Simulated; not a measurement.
# GeN2 (triplet): PBE, r2SCAN, B97M-V, PBE0, B3LYP over vertical spin and charge gaps and displaced geometries, cc-pVDZ, part 2 of 4

Gaussian basis; cc-pVDZ, all electrons in the functionals. The steps go on from the part before.

## (14) r2SCAN, displaced geometry v1

Input file in.yaml:

```yaml
crystal:
  periodic: [false, false, false]
  atoms:
    - {symbol: Ge, position_ang: [-0.015433, -0.009008, 1.701040]}
    - {symbol: N, position_ang: [-0.016266, -0.025151, -0.271413]}
    - {symbol: N, position_ang: [0.031698, 0.034159, -1.429627]}
basis:
  gaussian: {orbitals: cc-pVDZ}
magnetization: {spin_polarized: true, initial_magnetization: 2}
hamiltonian: {xc: {name: r2SCAN}}
output: {forces: true}
```

The run is started by

```bash
dft run in.yaml --threads 1 --pin off --events-out ev --progress --plain --max-ram 2393MiB
```

The log of the run:

```text
Functional definition: r2SCAN
  name "r2SCAN"
  cite "Furness, Kaplan, Ning, Perdew & Sun, J. Phys. Chem. Lett. 11, 8208 (2020) doi:10.1021/acs.jpclett.0c02405"
  cite "Furness, Kaplan, Ning, Perdew & Sun, J. Phys. Chem. Lett. 11, 9248 (2020) doi:10.1021/acs.jpclett.0c03077"
  parent r2scan
  parameter k0 = 0.174
  parameter k1 = 0.065
  parameter a1 = 4.9479
  exchange = r2scan_x(k0 = k0, k1 = k1, a1 = a1)
  correlation = r2scan_c
605 factors; integrals over basis functions are off by at most 7.1e-4 eV
mean field evaluation 1: about -59485.1939 eV, gradient 3.7e1 eV
mean field evaluation 2: about -59357.8407 eV, gradient 1.3e2 eV
mean field evaluation 4: about -59492.8331 eV, gradient 1.7e1 eV
mean field evaluation 8: about -59494.3113 eV, gradient 2.7e-1 eV
mean field evaluation 16: about -59494.3124 eV, gradient 2.0e-4 eV
mean field -59494.31240271 eV, -2186.3756541064 hartree, gradient 3.9e-5 eV, S^2 2.021515; 0 other end points of the search recorded, 0 dependent functions left out
the calculation of the forces begins
reference -59494.31241053 eV, -2186.3756543938 hartree; 24, 22 occupied and 31, 33 virtual orbitals, 605 factors
Total energy: -59494.31241053 eV, -2186.3756543938 hartree
Atom 0 at    -0.015433    -0.009008     1.701040 Å, force    -0.025078    -0.038580    -0.392393 eV/Å
Atom 1 at    -0.016266    -0.025151    -0.271413 Å, force     0.172265     0.228354    -2.137325 eV/Å
Atom 2 at     0.031698     0.034159    -1.429627 Å, force    -0.147187    -0.189775     2.529718 eV/Å
Dipole moment:    -0.000383     0.000414     0.126247 e Å
```

Run time: 5.5 s. Hardware: 1 thread of Arm Neoverse V1, shared host.

From the report: ⟨S²⟩ of the determinant 2.022 (pure triplet: 2.00).

From charge 0, triplet: +0.010 eV.

## (15) r2SCAN, displaced geometry v2

Input file in.yaml:

```yaml
crystal:
  periodic: [false, false, false]
  atoms:
    - {symbol: Ge, position_ang: [0.084376, 0.005225, 1.674398]}
    - {symbol: N, position_ang: [-0.080498, 0.013599, -0.275309]}
    - {symbol: N, position_ang: [-0.003878, -0.018825, -1.399089]}
basis:
  gaussian: {orbitals: cc-pVDZ}
magnetization: {spin_polarized: true, initial_magnetization: 2}
hamiltonian: {xc: {name: r2SCAN}}
output: {forces: true}
```

The command is unchanged.

The log of the run:

```text
Functional definition: r2SCAN
  name "r2SCAN"
  cite "Furness, Kaplan, Ning, Perdew & Sun, J. Phys. Chem. Lett. 11, 8208 (2020) doi:10.1021/acs.jpclett.0c02405"
  cite "Furness, Kaplan, Ning, Perdew & Sun, J. Phys. Chem. Lett. 11, 9248 (2020) doi:10.1021/acs.jpclett.0c03077"
  parent r2scan
  parameter k0 = 0.174
  parameter k1 = 0.065
  parameter a1 = 4.9479
  exchange = r2scan_x(k0 = k0, k1 = k1, a1 = a1)
  correlation = r2scan_c
605 factors; integrals over basis functions are off by at most 5.4e-4 eV
mean field evaluation 1: about -59485.5772 eV, gradient 3.7e1 eV
mean field evaluation 2: about -59373.7088 eV, gradient 1.2e2 eV
mean field evaluation 4: about -59492.1319 eV, gradient 2.3e1 eV
mean field evaluation 8: about -59494.3273 eV, gradient 2.3e-1 eV
mean field evaluation 16: about -59494.3280 eV, gradient 3.4e-4 eV
mean field -59494.32795989 eV, -2186.3762258221 hartree, gradient 2.7e-5 eV, S^2 2.018347; 0 other end points of the search recorded, 0 dependent functions left out
the calculation of the forces begins
reference -59494.32796768 eV, -2186.3762261084 hartree; 24, 22 occupied and 31, 33 virtual orbitals, 605 factors
Total energy: -59494.32796768 eV, -2186.3762261084 hartree
Atom 0 at     0.084376     0.005225     1.674398 Å, force    -0.097570     0.021945     0.054844 eV/Å
Atom 1 at    -0.080498     0.013599    -0.275309 Å, force     0.188944    -0.024054     1.205794 eV/Å
Atom 2 at    -0.003878    -0.018825    -1.399089 Å, force    -0.091374     0.002109    -1.260638 eV/Å
Dipole moment:     0.003871     0.000027     0.061708 e Å
```

Wall time 5.5 s (1 thread of Arm Neoverse V1, shared host).

From the report: ⟨S²⟩ of the determinant 2.018 (pure triplet: 2.00).

From charge 0, triplet: -0.006 eV.

## (16) B97M-V, charge 0, triplet

Input file in.yaml:

```yaml
crystal:
  periodic: [false, false, false]
  atoms:
    - {symbol: Ge, position_ang: [0.000000, 0.000000, 1.679400]}
    - {symbol: N, position_ang: [0.000000, 0.000000, -0.281900]}
    - {symbol: N, position_ang: [0.000000, 0.000000, -1.397500]}
basis:
  gaussian: {orbitals: cc-pVDZ}
magnetization: {spin_polarized: true, initial_magnetization: 2}
hamiltonian: {xc: {name: B97M-V}}
```

Launched as before.

The log of the run, shortened:

```text
Functional definition: B97M-V
  name "B97M-V"
  cite "Mardirossian & Head-Gordon, J. Chem. Phys. 142, 074111 (2015) doi:10.1063/1.4907719"
  cite "Becke, J. Chem. Phys. 107, 8554 (1997) doi:10.1063/1.475007"
  cite "Vydrov & Van Voorhis, J. Chem. Phys. 133, 244103 (2010) doi:10.1063/1.3521275"
  # Of w^i u^j: cxij and so on, Table III.
[...]
  gx(w, u) = cx00 + cx01*u + cx02*u^2 + (cx10 + cx11*u)*w
[...]
      + integral(e_c_pw_mod_opposite_spin*gos(b97_w_opposite, b97_u_opposite)) + vv10(b, c)
605 factors; integrals over basis functions are off by at most 5.0e-4 eV
[...]
mean field -59484.91528573 eV, -2186.0303164267 hartree, gradient 6.7e-5 eV, S^2 2.009833; 0 other end points of the search recorded, 0 dependent functions left out
reference -59484.91532267 eV, -2186.0303177845 hartree; 24, 22 occupied and 31, 33 virtual orbitals, 605 factors
Total energy: -59484.91532267 eV, -2186.0303177845 hartree
```

It took 6.5 s on 1 thread of Arm Neoverse V1, shared host.

From the report: ⟨S²⟩ of the determinant 2.010 (pure triplet: 2.00).

## (17) B97M-V, charge 1, quartet

in.yaml, as its differences from that of step 16:

```diff
@@ -8,3 +8,4 @@
   gaussian: {orbitals: cc-pVDZ}
-magnetization: {spin_polarized: true, initial_magnetization: 2}
+total_charge: 1
+magnetization: {spin_polarized: true, initial_magnetization: 3}
 hamiltonian: {xc: {name: B97M-V}}
```

Same command.

The log of the run, shortened:

```text
Functional definition: B97M-V
  name "B97M-V"
  cite "Mardirossian & Head-Gordon, J. Chem. Phys. 142, 074111 (2015) doi:10.1063/1.4907719"
  cite "Becke, J. Chem. Phys. 107, 8554 (1997) doi:10.1063/1.475007"
  cite "Vydrov & Van Voorhis, J. Chem. Phys. 133, 244103 (2010) doi:10.1063/1.3521275"
  # Of w^i u^j: cxij and so on, Table III.
[...]
  gx(w, u) = cx00 + cx01*u + cx02*u^2 + (cx10 + cx11*u)*w
[...]
      + integral(e_c_pw_mod_opposite_spin*gos(b97_w_opposite, b97_u_opposite)) + vv10(b, c)
605 factors; integrals over basis functions are off by at most 5.0e-4 eV
[...]
mean field -59472.78618938 eV, -2185.5845803574 hartree, gradient 1.5e-5 eV, S^2 3.754726; 0 other end points of the search recorded, 0 dependent functions left out
reference -59472.78622920 eV, -2185.5845818206 hartree; 24, 21 occupied and 31, 34 virtual orbitals, 605 factors
Total energy: -59472.78622920 eV, -2185.5845818206 hartree
```

It took 7 s on 1 thread of Arm Neoverse V1, shared host.

From the report: ⟨S²⟩ of the determinant 3.755 (pure quartet: 3.75).

From charge 0, triplet: +12.129 eV.

## (18) B97M-V, displaced geometry v1

Input file in.yaml:

```yaml
crystal:
  periodic: [false, false, false]
  atoms:
    - {symbol: Ge, position_ang: [-0.015433, -0.009008, 1.701040]}
    - {symbol: N, position_ang: [-0.016266, -0.025151, -0.271413]}
    - {symbol: N, position_ang: [0.031698, 0.034159, -1.429627]}
basis:
  gaussian: {orbitals: cc-pVDZ}
magnetization: {spin_polarized: true, initial_magnetization: 2}
hamiltonian: {xc: {name: B97M-V}}
```

The command is unchanged.

The log of the run, shortened:

```text
Functional definition: B97M-V
  name "B97M-V"
  cite "Mardirossian & Head-Gordon, J. Chem. Phys. 142, 074111 (2015) doi:10.1063/1.4907719"
  cite "Becke, J. Chem. Phys. 107, 8554 (1997) doi:10.1063/1.475007"
  cite "Vydrov & Van Voorhis, J. Chem. Phys. 133, 244103 (2010) doi:10.1063/1.3521275"
  # Of w^i u^j: cxij and so on, Table III.
[...]
  gx(w, u) = cx00 + cx01*u + cx02*u^2 + (cx10 + cx11*u)*w
[...]
      + integral(e_c_pw_mod_opposite_spin*gos(b97_w_opposite, b97_u_opposite)) + vv10(b, c)
605 factors; integrals over basis functions are off by at most 7.1e-4 eV
[...]
mean field -59484.87346191 eV, -2186.0287794299 hartree, gradient 4.8e-5 eV, S^2 2.013086; 0 other end points of the search recorded, 0 dependent functions left out
reference -59484.87349919 eV, -2186.0287807997 hartree; 24, 22 occupied and 31, 33 virtual orbitals, 605 factors
Total energy: -59484.87349919 eV, -2186.0287807997 hartree
```

Run time: 7.5 s. Hardware: 1 thread of Arm Neoverse V1, shared host.

From the report: ⟨S²⟩ of the determinant 2.013 (pure triplet: 2.00).

From charge 0, triplet: +0.042 eV.

## (19) PBE0, charge 0, triplet

Input file in.yaml:

```yaml
crystal:
  periodic: [false, false, false]
  atoms:
    - {symbol: Ge, position_ang: [0.000000, 0.000000, 1.679400]}
    - {symbol: N, position_ang: [0.000000, 0.000000, -0.281900]}
    - {symbol: N, position_ang: [0.000000, 0.000000, -1.397500]}
basis:
  gaussian: {orbitals: cc-pVDZ}
magnetization: {spin_polarized: true, initial_magnetization: 2}
hamiltonian: {xc: {name: PBE0}}
output: {forces: true, orbitals: {seedname: orbitals}}
```

Same command.

The log of the run:

```text
Functional definition: PBE0
  name "PBE0"
  cite "Adamo & Barone, J. Chem. Phys. 110, 6158 (1999) doi:10.1063/1.478522"
  cite "Perdew, Burke & Ernzerhof, Phys. Rev. Lett. 77, 3865 (1996) doi:10.1103/PhysRevLett.77.3865"
  parent pbe
  parameter a = 0.25
  parameter kappa = 0.804
  parameter beta = 0.06672455060314922
  exchange = (1 - a)*pbe_x(kappa = kappa, mu = beta*pi^2/3) + a*exact_x
  correlation = pbe_c(beta = beta)
605 factors; integrals over basis functions are off by at most 5.0e-4 eV
mean field evaluation 1: about -59478.2023 eV, gradient 3.3e1 eV
mean field evaluation 2: about -59407.9171 eV, gradient 9.8e1 eV
mean field evaluation 4: about -59484.3599 eV, gradient 1.7e1 eV
mean field evaluation 8: about -59485.6155 eV, gradient 4.7e-1 eV
mean field evaluation 16: about -59485.6167 eV, gradient 3.1e-4 eV
mean field -59485.61674637 eV, -2186.0560946297 hartree, gradient 5.6e-5 eV, S^2 2.014900; 0 other end points of the search recorded, 0 dependent functions left out
the calculation of the forces begins
reference -59485.61676502 eV, -2186.0560953151 hartree; 24, 22 occupied and 31, 33 virtual orbitals, 605 factors
Total energy: -59485.61676502 eV, -2186.0560953151 hartree
Atom 0 at     0.000000     0.000000     1.679400 Å, force     0.000000     0.000000     0.311219 eV/Å
Atom 1 at     0.000000     0.000000    -0.281900 Å, force    -0.000000    -0.000000     1.091340 eV/Å
Atom 2 at     0.000000     0.000000    -1.397500 Å, force     0.000000     0.000000    -1.402559 eV/Å
Dipole moment:     0.000000     0.000000     0.010565 e Å
```

It took 2.9 s on 1 thread of Arm Neoverse V1, shared host.

From the report: ⟨S²⟩ of the determinant 2.015 (pure triplet: 2.00).

The fields below are evaluated on a grid from the run's orbitals.

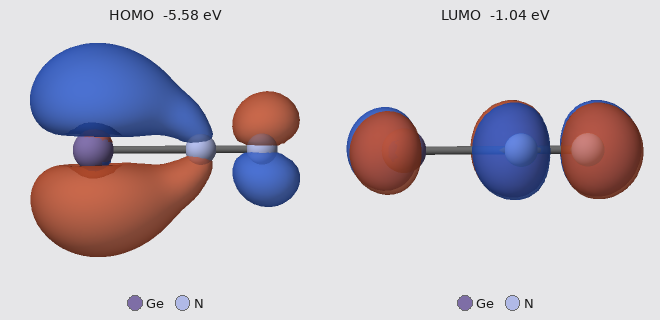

PBE0/cc-pVDZ orbitals (alpha spin) near the gap, drawn at the value that encloses 70 % of each; the two colours are the two signs.

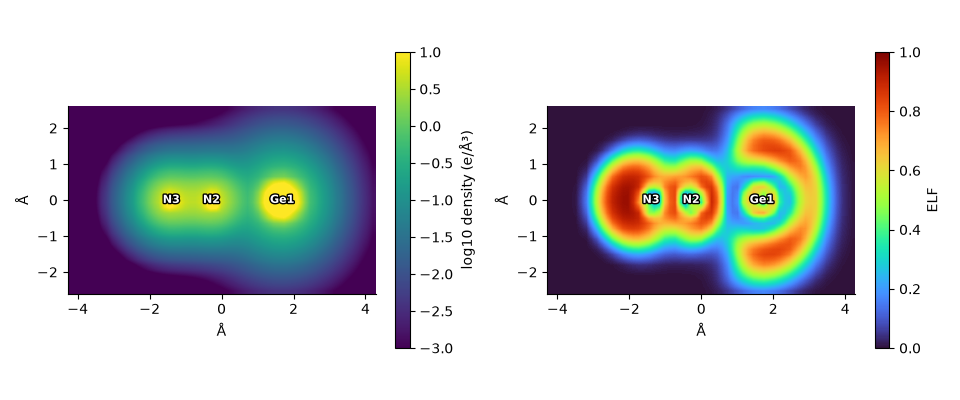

Density (left) and ELF (right) in a plane through or near 3 of the atoms.

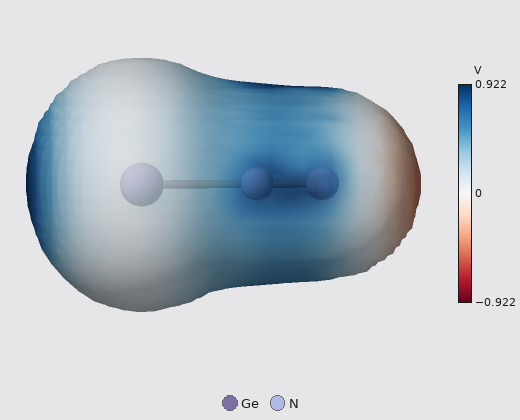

Electrostatic potential on the surface of density 0.002 e/bohr³; red is low, blue high. It runs from -0.44 V near N3 to 0.92 V near Ge1.

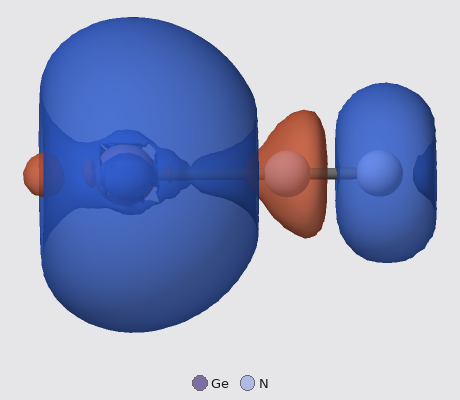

Spin density at ±0.02 e/Å³ (alpha excess blue, beta excess red).

## (20) PBE0, charge 0, singlet

in.yaml, as its differences from that of step 19:

```diff
@@ -8,3 +8,3 @@
   gaussian: {orbitals: cc-pVDZ}
-magnetization: {spin_polarized: true, initial_magnetization: 2}
+magnetization: {spin_polarized: true, initial_magnetization: 0}
 hamiltonian: {xc: {name: PBE0}}
```

The command is unchanged.

The log of the run:

```text
Functional definition: PBE0
  name "PBE0"
  cite "Adamo & Barone, J. Chem. Phys. 110, 6158 (1999) doi:10.1063/1.478522"
  cite "Perdew, Burke & Ernzerhof, Phys. Rev. Lett. 77, 3865 (1996) doi:10.1103/PhysRevLett.77.3865"
  parent pbe
  parameter a = 0.25
  parameter kappa = 0.804
  parameter beta = 0.06672455060314922
  exchange = (1 - a)*pbe_x(kappa = kappa, mu = beta*pi^2/3) + a*exact_x
  correlation = pbe_c(beta = beta)
605 factors; integrals over basis functions are off by at most 5.0e-4 eV
mean field evaluation 1: about -59479.3874 eV, gradient 2.9e1 eV
mean field evaluation 2: about -59456.5944 eV, gradient 6.9e1 eV
mean field evaluation 4: about -59484.3122 eV, gradient 7.5e0 eV
mean field evaluation 8: about -59484.6327 eV, gradient 2.5e-1 eV
mean field evaluation 16: about -59484.6331 eV, gradient 1.1e-5 eV
mean field evaluation 32: about -59485.1417 eV, gradient 2.3e0 eV
mean field evaluation 64: about -59485.3527 eV, gradient 1.0e-5 eV
mean field -59485.35266541 eV, -2186.0463898338 hartree, gradient 5.3e-5 eV, S^2 1.009968; 6 other end points of the search recorded, 0 dependent functions left out
the calculation of the forces begins
reference -59485.35268259 eV, -2186.0463904651 hartree; 23, 23 occupied and 32, 32 virtual orbitals, 605 factors
Total energy: -59485.35268259 eV, -2186.0463904651 hartree
Atom 0 at     0.000000     0.000000     1.679400 Å, force     0.000000    -0.000000     0.300219 eV/Å
Atom 1 at     0.000000     0.000000    -0.281900 Å, force    -0.000000    -0.000000     1.169303 eV/Å
Atom 2 at     0.000000     0.000000    -1.397500 Å, force     0.000000     0.000000    -1.469522 eV/Å
Dipole moment:     0.000000     0.000000     0.033395 e Å
```

It took 11 s on 1 thread of Arm Neoverse V1, shared host.

From the report: ⟨S²⟩ of the determinant 1.010 (pure singlet: 0.00). The determinant is far from a pure spin state, so its energy mixes those of several spin states (harmless only where they are near-degenerate, as at dissociation).

From charge 0, triplet: +0.264 eV.

Orbitals, density, ELF and potential are computed afterwards from the orbital file.

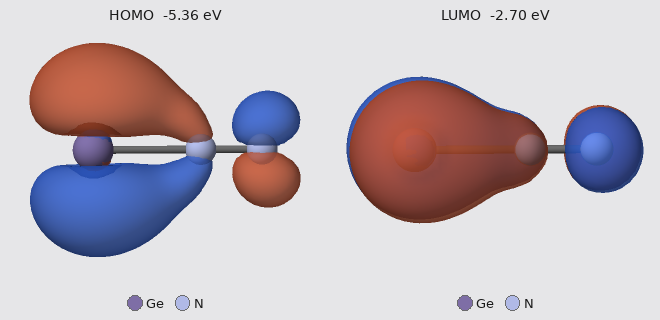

PBE0/cc-pVDZ orbitals (alpha spin) near the gap, drawn at the value that encloses 70 % of each; the two colours are the two signs.

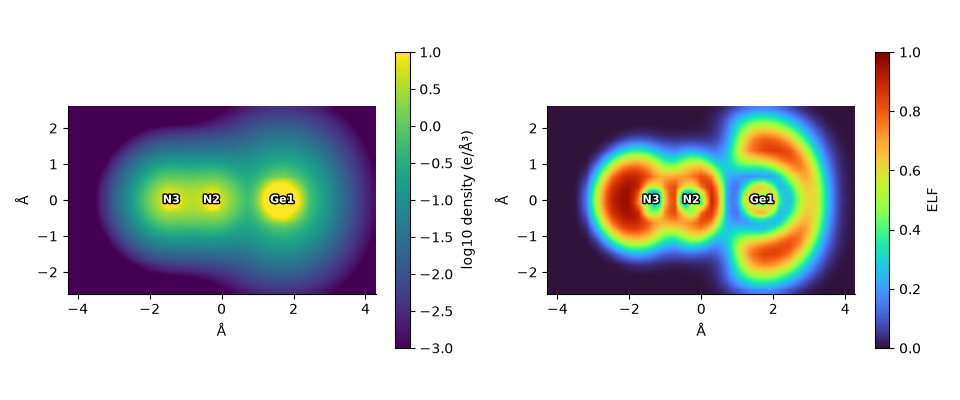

Density (left) and ELF (right) in a plane through or near 3 of the atoms.

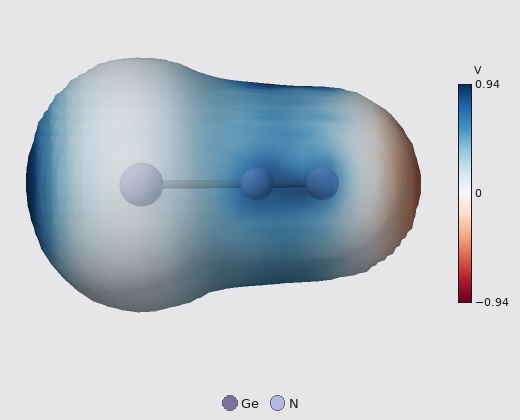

The potential that a unit positive charge feels on the 0.002 e/bohr³ surface, from -0.48 V near N3 to 0.94 V near Ge1.

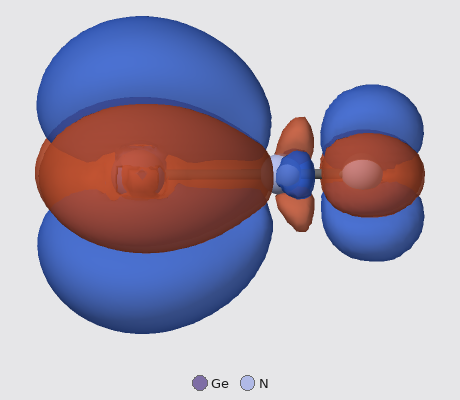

Spin density at ±0.01 e/Å³ (alpha excess blue, beta excess red).

[end of part 2 of 4]
